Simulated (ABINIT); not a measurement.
# SnO: effective mass calculation (part 1 of 3)

The run: effective mass calculation of SnO (P4/nmm, 4 atoms in the cell). Method and program: Kohn-Sham DFT of a periodic cell, PBE, PseudoDojo NC SR PBE v0.4.1 standard, no spin polarisation (ABINIT 10.8.3).

The structure derives from a Materials Project entry.

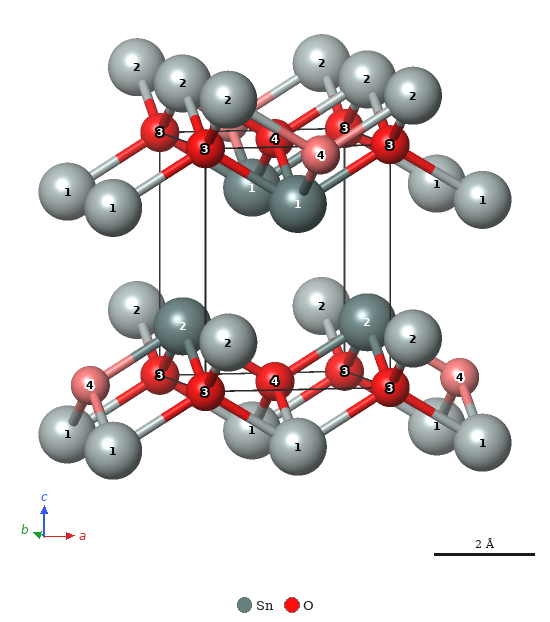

**Figure 1.** The input geometry (ball-and-stick view of the cell of the calculation, seen at an oblique angle; neighbours outside the cell are drawn fainter; atoms are numbered from 1 in the order of the input). Near neighbours in the crystal (not all of them lie inside the picture): Sn has 4 O at 2.23 Å; O has 4 Sn at 2.23 Å.

Input
```
# Datasets
ndtset 3

# Pseudopotentials
pp_dirpath "./"
pseudos "Sn.upf, O.upf"

# Structure
acell 7.2068394886 7.2068394886 9.2349277318
rprim
     1.0000000000     0.0000000000     0.0000000000
     0.0000000000     1.0000000000     0.0000000000
     0.0000000000     0.0000000000     1.0000000000
ntypat 2
znucl 50 8
natom 4
typat 1 1 2 2
xred
            1/2            0.0   0.7646261400
            0.0            1/2   0.2353738600
            0.0            0.0            0.0
            1/2            1/2            0.0

# Plane-wave basis
ecut 35.0

# Exchange and correlation
ixc 11

# Bands and occupations
occopt 1

# SCF cycle
nstep 80
diemac 6.0

# Output
iomode 3
prteig 0
prtebands 0

# Dataset 1: ground state
kptopt1 1
ngkpt1 5 5 4
nshiftk1 1
shiftk1 0.0 0.0 0.0
nband1 20
tolvrs1 1.0e-14
prtden1 1
prtwf1 0

# Datasets 2 and 3: the band edges
kptopt2 0
nkpt2 2
kpt2
  0.0 0.0 0.0
  0.4000000000 0.4000000000 0.0
istwfk2 2*1
nband2 26
getden2 1
kptopt3 0
nkpt3 2
kpt3
  0.0 0.0 0.0
  0.4000000000 0.4000000000 0.0
istwfk3 2*1
nband3 26
getden3 1

# Dataset 2: bands at fixed density
iscf2 -2
nbdbuf2 2
tolwfr2 1.0e-20
nstep2 200

# Dataset 3: effective masses
iscf3 -3
getwfk3 2
rfelfd3 2
rfdir3 1 1 1
nqpt3 1
qpt3 0.0 0.0 0.0
tolwfr3 1.0e-20
nbdbuf3 2
nstep3 200
efmas3 1
efmas_bands3 20 20 21 21
efmas_calc_dirs3 1
efmas_n_dirs3 5
efmas_dirs3
  1 0 0
  0 1 0
  0 0 1
  1 1 0
  1 1 1
efmas_ntheta3 40
prtwf3 0
prtden3 0
prtpot3 0
```

Machine: 1 thread of Intel Xeon @ 2.50GHz (Skylake/Cascade Lake), 189 GiB of memory available, shared host.

Command:
```bash
abinit run.abi > log 2>&1
```

What the program printed
```
.Version 10.8.3 of ABINIT
 DATASET    1 : space group P4/n m m (#129); Bravais tP (primitive tetrag.)
================================================================================
 Values of the parameters that define the memory need for DATASET  1.
     intxc =       0    ionmov =       0      iscf =       7    lmnmax =       6
     lnmax =       6     mgfft =      50  mpssoang =       3    mqgrid =    3001
     natom =       4  nloc_mem =       1    nspden =       1   nspinor =       1
    nsppol =       1      nsym =      16    n1xccc =    2501    ntypat =       2
    occopt =       1   xclevel =       2
       mpw =        4775          nfft =       80000          nkpt =          18
================================================================================
================================================================================

 DATASET    2 : space group P4/n m m (#129); Bravais tP (primitive tetrag.)
================================================================================
 Values of the parameters that define the memory need for DATASET  2.
     intxc =       0    ionmov =       0      iscf =      -2    lmnmax =       6
     lnmax =       6     mgfft =      50  mpssoang =       3    mqgrid =    3001
     natom =       4  nloc_mem =       1    nspden =       1   nspinor =       1
    nsppol =       1      nsym =      16    n1xccc =    2501    ntypat =       2
    occopt =       1   xclevel =       2
       mpw =        4805          nfft =       80000          nkpt =           2
================================================================================
================================================================================

 DATASET    3 : space group P4/n m m (#129); Bravais tP (primitive tetrag.)
================================================================================
 Values of the parameters that define the memory need for DATASET  3 (RF).
     intxc =       0      iscf =      -3    lmnmax =      18     lnmax =       6
     mgfft =      50  mpssoang =       3    mqgrid =    3001     natom =       4
  nloc_mem =       1    nspden =       1   nspinor =       1    nsppol =       1
      nsym =      16    n1xccc =    2501    ntypat =       2    occopt =       1
   xclevel =       2
      nfft =       80000          nkpt =           2
================================================================================
================================================================================

--------------------------------------------------------------------------------
------------- Echo of variables that govern the present computation ------------
--------------------------------------------------------------------------------
 -outvars: echo values of preprocessed input variables --------
            acell      7.2068394886E+00  7.2068394886E+00  9.2349277318E+00 Bohr
              amu      1.18710000E+02  1.59994000E+01
           diemac      6.00000000E+00
             ecut      3.50000000E+01 Hartree
           getden1          0
           getden2          1
           getden3          1
           getwfk1          0
           getwfk2          0
           getwfk3          2
             iscf1          7
             iscf2         -2
             iscf3         -3
              ixc          11
           jdtset        1    2    3
           kptopt1          1
           kptopt2          0
           kptopt3          0
         kptrlatt        5    0    0      0    5    0      0    0    4
          kptrlen1     3.60341974E+01
          kptrlen2     3.00000000E+01
          kptrlen3     3.00000000E+01
            natom           4
            nband1         20
            nband2         26
            nband3         26
           nbdbuf1          0
           nbdbuf2          2
           nbdbuf3          2
           ndtset           3
            ngfft          40      40      50
             nkpt1         18
             nkpt2          2
             nkpt3          2
             nqpt1          0
             nqpt2          0
             nqpt3          1
            nstep1         80
            nstep2        200
            nstep3        200
             nsym          16
           ntypat           2
        optdriver1          0
        optdriver2          0
        optdriver3          1
           prtden1          1
           prtden2          1
           prtden3          0
        prtebands           0
           prteig           0
            prtwf1          0
            prtwf2          1
            prtwf3          0
           rfelfd1          0
           rfelfd2          0
           rfelfd3          2
           shiftk1     0.00000000E+00  0.00000000E+00  0.00000000E+00
           shiftk2     5.00000000E-01  5.00000000E-01  5.00000000E-01
           shiftk3     5.00000000E-01  5.00000000E-01  5.00000000E-01
          spgroup         129
           tolvrs1     1.00000000E-14
           tolvrs2     0.00000000E+00
           tolvrs3     0.00000000E+00
           tolwfr1     0.00000000E+00
           tolwfr2     1.00000000E-20
           tolwfr3     1.00000000E-20
            typat      1  1  2  2
           useylm1          0
           useylm2          0
           useylm3          1
           xangst      1.9068476087E+00  0.0000000000E+00  3.7366616506E+00
                       0.0000000000E+00  1.9068476087E+00  1.1502516461E+00
                       0.0000000000E+00  0.0000000000E+00  0.0000000000E+00
                       1.9068476087E+00  1.9068476087E+00  0.0000000000E+00
            xcart      3.6034197443E+00  0.0000000000E+00  7.0612671447E+00
                       0.0000000000E+00  3.6034197443E+00  2.1736605871E+00
                       0.0000000000E+00  0.0000000000E+00  0.0000000000E+00
                       3.6034197443E+00  3.6034197443E+00  0.0000000000E+00
             xred      5.0000000000E-01  0.0000000000E+00  7.6462614000E-01
                       0.0000000000E+00  5.0000000000E-01  2.3537386000E-01
                       0.0000000000E+00  0.0000000000E+00  0.0000000000E+00
                       5.0000000000E-01  5.0000000000E-01  0.0000000000E+00
            znucl       50.00000    8.00000

================================================================================

 chkinp: Checking input parameters for consistency, jdtset=   1.

 chkinp: Checking input parameters for consistency, jdtset=   2.

 chkinp: Checking input parameters for consistency, jdtset=   3.

================================================================================
== DATASET  1 ==================================================================

--- !DatasetInfo
iteration_state: {dtset: 1, }
dimensions: {natom: 4, nkpt: 18, mband: 20, nsppol: 1, nspinor: 1, nspden: 1, mpw: 4775, }
cutoff_energies: {ecut:  35.0, pawecutdg:  -1.0, }
electrons: {nelect:   4.00000000E+01, charge:   0.00000000E+00, occopt:   1.00000000E+00, tsmear:   1.00000000E-02, }
meta: {optdriver: 0, ionmov: 0, optcell: 0, iscf: 7, paral_kgb: 0, }
...

 Exchange-correlation functional for the present dataset will be:
  GGA: Perdew-Burke-Ernzerhof functional - ixc=11
  J.P.Perdew, K.Burke, M.Ernzerhof, PRL 77, 3865 (1996)

 Real(R)+Recip(G) space primitive vectors, cartesian coordinates (Bohr,Bohr^-1):
 R(1)=  7.2068395  0.0000000  0.0000000  G(1)=  0.1387571  0.0000000  0.0000000
 R(2)=  0.0000000  7.2068395  0.0000000  G(2)=  0.0000000  0.1387571  0.0000000
 R(3)=  0.0000000  0.0000000  9.2349277  G(3)=  0.0000000  0.0000000  0.1082846
 Unit cell volume ucvol=  4.7964862E+02 bohr^3
 Angles (23,13,12)=  9.00000000E+01  9.00000000E+01  9.00000000E+01 degrees

 getcut: wavevector=  0.0000  0.0000  0.0000  ngfft=  40  40  50
         ecut(hartree)=     35.000   => boxcut(ratio)=   2.03300

--- Pseudopotential description ------------------------------------------------
- pspini: atom type   1  psp file is ./Sn.upf
  50.00000  14.00000  171031                  znucl, zion, pspdat
12 -101130 2 -1 1628                          pspcod,pspxc,lmax,lloc,mmax
     nproj     2     2     2

- pspini: atom type   2  psp file is ./O.upf
   8.00000   6.00000  171031                  znucl, zion, pspdat
12 -101130 2 -1 936                           pspcod,pspxc,lmax,lloc,mmax
     nproj     2     2     1

   3.10771353E+03                                ecore*ucvol(ha*bohr**3)
--------------------------------------------------------------------------------

================================================================================

--- !BeginCycle
iteration_state: {dtset: 1, }
solver: {iscf: 7, nstep: 80, nline: 4, wfoptalg: 0, }
tolerances: {tolvrs: 1.00E-14, }
...

     iter   Etot(hartree)      deltaE(h)  residm     vres2
 ETOT  1  -189.16635579723    -1.892E+02 3.311E-01 3.307E+02
 ETOT  2  -190.62851201351    -1.462E+00 6.949E-02 1.786E+02
 ETOT  3  -190.68319960857    -5.469E-02 4.814E-02 1.625E+02
 ETOT  4  -190.66934979414     1.385E-02 3.878E-03 2.639E+02
 ETOT  5  -190.71032287053    -4.097E-02 4.276E-04 4.044E+00
 ETOT  6  -190.71057607611    -2.532E-04 2.764E-05 2.317E+00
 ETOT  7  -190.71080173480    -2.257E-04 2.272E-06 2.864E-01
 ETOT  8  -190.71083114868    -2.941E-05 1.514E-06 4.231E-04
 ETOT  9  -190.71083129962    -1.509E-07 3.913E-08 3.041E-04
 ETOT 10  -190.71083133516    -3.553E-08 4.672E-09 1.484E-05
 ETOT 11  -190.71083133683    -1.676E-09 3.031E-10 4.308E-07
 ETOT 12  -190.71083133696    -1.313E-10 3.343E-11 7.655E-09
 ETOT 13  -190.71083133697    -1.015E-11 4.166E-12 1.102E-09
 ETOT 14  -190.71083133697     6.651E-12 5.613E-13 1.429E-11
 ETOT 15  -190.71083133697    -2.899E-12 7.822E-14 1.270E-12
 ETOT 16  -190.71083133696     9.493E-12 1.017E-14 1.063E-12
 ETOT 17  -190.71083133697    -7.475E-12 1.411E-15 7.302E-14
 ETOT 18  -190.71083133697    -5.173E-12 1.975E-16 4.567E-15

 At SCF step   18       vres2   =  4.57E-15 < tolvrs=  1.00E-14 =>converged.

 Cartesian components of stress tensor (hartree/bohr^3)
  sigma(1 1)= -1.27948198E-04  sigma(3 2)=  0.00000000E+00
  sigma(2 2)= -1.27948198E-04  sigma(3 1)=  0.00000000E+00
  sigma(3 3)= -8.73721951E-05  sigma(2 1)=  0.00000000E+00

--- !ResultsGS
iteration_state: {dtset: 1, }
comment   : Summary of ground state results
lattice_vectors:
- [  7.2068395,   0.0000000,   0.0000000, ]
- [  0.0000000,   7.2068395,   0.0000000, ]
- [  0.0000000,   0.0000000,   9.2349277, ]
lattice_lengths: [   7.20684,    7.20684,    9.23493, ]
lattice_angles: [ 90.000,  90.000,  90.000, ] # degrees, (23, 13, 12)
lattice_volume:   4.7964862E+02
convergence: {deltae: -5.173E-12, res2:  4.567E-15, residm:  1.975E-16, diffor: null, }
etotal    :  -1.90710831E+02
entropy   :   0.00000000E+00
fermie    :   2.05971606E-01
cartesian_stress_tensor: # hartree/bohr^3
- [ -1.27948198E-04,   0.00000000E+00,   0.00000000E+00, ]
- [  0.00000000E+00,  -1.27948198E-04,   0.00000000E+00, ]
- [  0.00000000E+00,   0.00000000E+00,  -8.73721951E-05, ]
pressure_GPa:   3.3664E+00
xred      :
- [  5.0000E-01,   0.0000E+00,   7.6463E-01, Sn]
- [  0.0000E+00,   5.0000E-01,   2.3537E-01, Sn]
- [  0.0000E+00,   0.0000E+00,   0.0000E+00,  O]
- [  5.0000E-01,   5.0000E-01,   0.0000E+00,  O]
cartesian_forces: # hartree/bohr
- [ -0.00000000E+00,  -0.00000000E+00,  -8.67197581E-03, ]
- [ -0.00000000E+00,  -0.00000000E+00,   8.67197581E-03, ]
- [ -0.00000000E+00,  -0.00000000E+00,  -0.00000000E+00, ]
- [ -0.00000000E+00,  -0.00000000E+00,  -0.00000000E+00, ]
force_length_stats: {min:   0.00000000E+00, max:   8.67197581E-03, mean:   4.33598791E-03, }
...

 Integrated electronic density in atomic spheres:
 ------------------------------------------------
 Atom  Sphere_radius  Integrated_density
    1        2.00000         10.51176259
    2        2.00000         10.51176259
    3        2.00000          6.20670500
    4        2.00000          6.20670500
================================================================================

 ----iterations are completed or convergence reached----

 Mean square residual over all n,k,spin=   83.790E-20; max=  19.745E-17
 reduced coordinates (array xred) for    4 atoms
       0.500000000000      0.000000000000      0.764626140000
       0.000000000000      0.500000000000      0.235373860000
       0.000000000000      0.000000000000      0.000000000000
       0.500000000000      0.500000000000      0.000000000000
 rms dE/dt=  3.2695E-02; max dE/dt=  8.0085E-02; dE/dt below (all hartree)
    1       0.000000000000      0.000000000000      0.080085069903
    2       0.000000000000      0.000000000000     -0.080085069903
    3       0.000000000000      0.000000000000      0.000000000000
    4       0.000000000000      0.000000000000      0.000000000000

 cartesian coordinates (angstrom) at end:
    1      1.90684760870785     0.00000000000000     3.73666165056225
    2      0.00000000000000     1.90684760870785     1.15025164612710
    3      0.00000000000000     0.00000000000000     0.00000000000000
    4      1.90684760870785     1.90684760870785     0.00000000000000

 cartesian forces (hartree/bohr) at end:
    1     -0.00000000000000    -0.00000000000000    -0.00867197581067
    2     -0.00000000000000    -0.00000000000000     0.00867197581067
    3     -0.00000000000000    -0.00000000000000    -0.00000000000000
    4     -0.00000000000000    -0.00000000000000    -0.00000000000000
 frms,max,avg= 3.5403193E-03 8.6719758E-03   0.000E+00  0.000E+00  0.000E+00 h/b

 cartesian forces (eV/Angstrom) at end:
    1     -0.00000000000000    -0.00000000000000    -0.44593092559197
    2     -0.00000000000000    -0.00000000000000     0.44593092559197
    3     -0.00000000000000    -0.00000000000000    -0.00000000000000
    4     -0.00000000000000    -0.00000000000000    -0.00000000000000
 frms,max,avg= 1.8205054E-01 4.4593093E-01   0.000E+00  0.000E+00  0.000E+00 e/A
 length scales=  7.206839488600  7.206839488600  9.234927731800 bohr
              =  3.813695217416  3.813695217416  4.886913296689 angstroms
 Fermi (or HOMO) energy (hartree) =   0.20597   Average Vxc (hartree)=  -0.38087
 Eigenvalues (hartree) for nkpt=  18  k points:
 kpt#   1, nband= 20, wtk=  0.01000, kpt=  0.0000  0.0000  0.0000 (reduced coord)
  -0.60268   -0.58749   -0.58749   -0.58703   -0.58578   -0.58565   -0.58393   -0.58369
  -0.58297   -0.58297   -0.53463   -0.43764   -0.07513   -0.03685   -0.02275   -0.02275
   0.07891    0.09008    0.09008    0.20597
 prteigrs : prtvol=0 or 1, do not print more k-points.

--- !EnergyTerms
iteration_state     : {dtset: 1, }
comment             : Components of total free energy in Hartree
kinetic             :  1.16511262775669E+02
hartree             :  4.90026809134000E+01
xc                  : -5.25148429998734E+01
Ewald energy        : -1.17059765197546E+02
psp_core            :  6.47914618297590E+00
local_psp           : -1.43087392360089E+02
non_local_psp       : -5.00419206515075E+01
total_energy        : -1.90710831336972E+02
total_energy_eV     : -5.18950609280247E+03
band_energy         : -1.31876389453789E+01
...

 Cartesian components of stress tensor (hartree/bohr^3)
  sigma(1 1)= -1.27948198E-04  sigma(3 2)=  0.00000000E+00
  sigma(2 2)= -1.27948198E-04  sigma(3 1)=  0.00000000E+00
  sigma(3 3)= -8.73721951E-05  sigma(2 1)=  0.00000000E+00

-Cartesian components of stress tensor (GPa)         [Pressure=  3.3664E+00 GPa]
- sigma(1 1)= -3.76436596E+00  sigma(3 2)=  0.00000000E+00
- sigma(2 2)= -3.76436596E+00  sigma(3 1)=  0.00000000E+00
- sigma(3 3)= -2.57057873E+00  sigma(2 1)=  0.00000000E+00

================================================================================
== DATASET  2 ==================================================================

--- !DatasetInfo
iteration_state: {dtset: 2, }
dimensions: {natom: 4, nkpt: 2, mband: 26, nsppol: 1, nspinor: 1, nspden: 1, mpw: 4805, }
cutoff_energies: {ecut:  35.0, pawecutdg:  -1.0, }
electrons: {nelect:   4.00000000E+01, charge:   0.00000000E+00, occopt:   1.00000000E+00, tsmear:   1.00000000E-02, }
meta: {optdriver: 0, ionmov: 0, optcell: 0, iscf: -2, paral_kgb: 0, }
...

 mkfilename : getden/=0, take file _DEN from output of DATASET   1.

 Exchange-correlation functional for the present dataset will be:
  GGA: Perdew-Burke-Ernzerhof functional - ixc=11
  J.P.Perdew, K.Burke, M.Ernzerhof, PRL 77, 3865 (1996)
```

The ABINIT run behind this (4 atoms in its input) took 5.3 min (wall time) on one thread of Intel Xeon at 2.5 GHz (Skylake/Cascade Lake). The machine was shared with other jobs, which can slow a run.
